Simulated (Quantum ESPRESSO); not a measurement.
# The band structure of BaHfO₃

BaHfO₃, tetragonal, space group P4mm (No. 99), with a = 4.170 Å and c = 4.170 Å. The plot shows bands computed with LDA in Quantum ESPRESSO (a plane-wave cutoff of 544 eV and 6 × 6 × 6 k-points). Dots are the computed points. Zero is the top of the valence band.

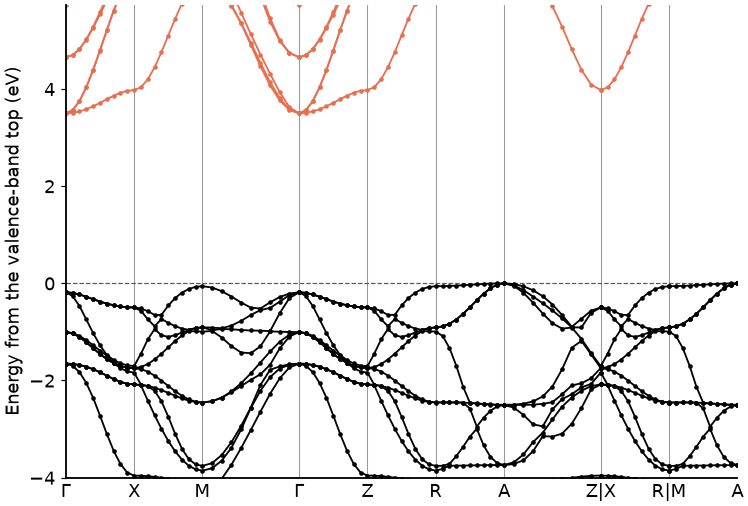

**Where on the path is the highest filled state?** At A.

**Where does the lowest empty state lie?** At Γ.

**Is the gap on this path direct, and how large is it?** Indirect, 3.50 eV; the smallest vertical gap is 3.68 eV.

Gaps from LDA tend to fall short of measured ones, often by a third or more. No spin–orbit coupling is included, which for Hf changes the bands noticeably. Whether BaHfO₃ takes this structure at room conditions isn't tested here.

Wall times in the study that this comes from, which may hold more runs than are used here (Quantum ESPRESSO's pw.x, LDA, BaHfO3, 5 atoms, cutoff 544.2 eV), all on 2 MPI ranks of Arm Neoverse V1, shared host:

| run | k-mesh | wall time |
| --- | --- | --- |
| SCF | 6×6×6 | 26 s |
| bands at fixed density | – | 43 s |

Each time is that of one step. Some steps read the files of earlier runs, which need not all be listed here.

[This study's Quantum ESPRESSO runs used version 7.5.]
